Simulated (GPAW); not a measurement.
# SnPbSe₂: absorption of a single sheet

A sheet of SnPbSe₂, with a period of 4.524 Å along x and 4.381 Å along y. Its cell was built from a single layer of SnGeSe₂, with all Ge replaced by Pb. The run used revPBE in GPAW, with local fields in the random-phase approximation (RPA), on a mesh of 14 × 15 × 1 k-points, with Lorentzian lines of 0.20 eV full width, widened afterwards by a Gaussian of 0.30 eV to dampen the ripples of the k-mesh. The curve is for a free sheet in a vacuum, with light falling on it at a right angle.

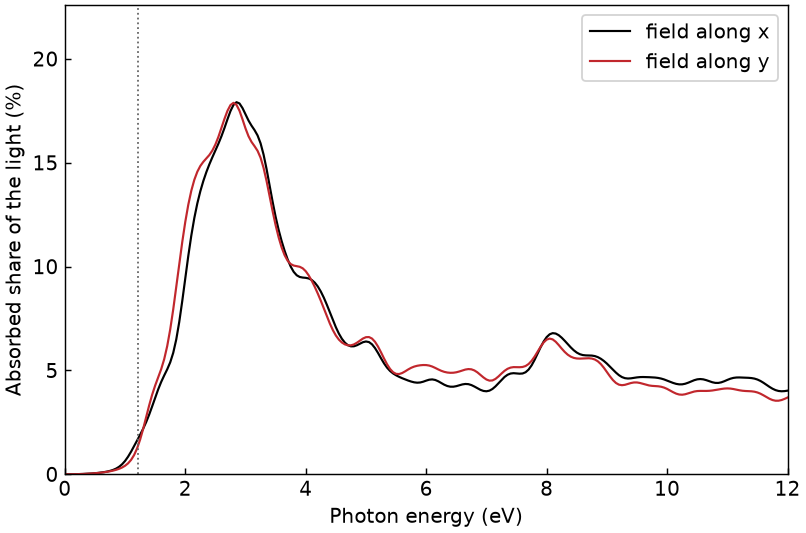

The dotted line marks the smallest vertical gap on the mesh, 1.21 eV. In the range drawn, with the field along x, absorption is strongest at 2.8 eV, where the sheet takes up 17.9 % of the light. With the field along y, absorption is strongest at 2.8 eV, where the sheet takes up 17.9 % of the light.

Weak waves in the curves can still stem from the k-mesh. The attraction between electron and hole, which binds excitons especially strongly in sheets, is left out. Two errors of the gap work against each other: revPBE as a rule makes it too small, and leaving out spin–orbit coupling, which is sizeable for Pb and Sn, as a rule makes it too large. Whether the sheet is stable in this form isn't tested.

Unless a measurement is named, the values are calculated.

Wall times in the study that this comes from, which may hold more runs than are used here (GPAW, revPBE, SnPbSe2, 4 atoms, cutoff 400 eV), all on 1 thread of Arm Neoverse V1, shared host:

| run | k-mesh | local-field cutoff | wall time |
| --- | --- | --- | --- |
| SCF | 5×5×1 | – | 33 s |
| states at fixed density | 14×15×1 | – | 21 min |
| dielectric function | 14×15×1 | 80 eV | 9.9 min |

Each time is that of one step. Some steps read the files of earlier runs, which need not all be listed here.
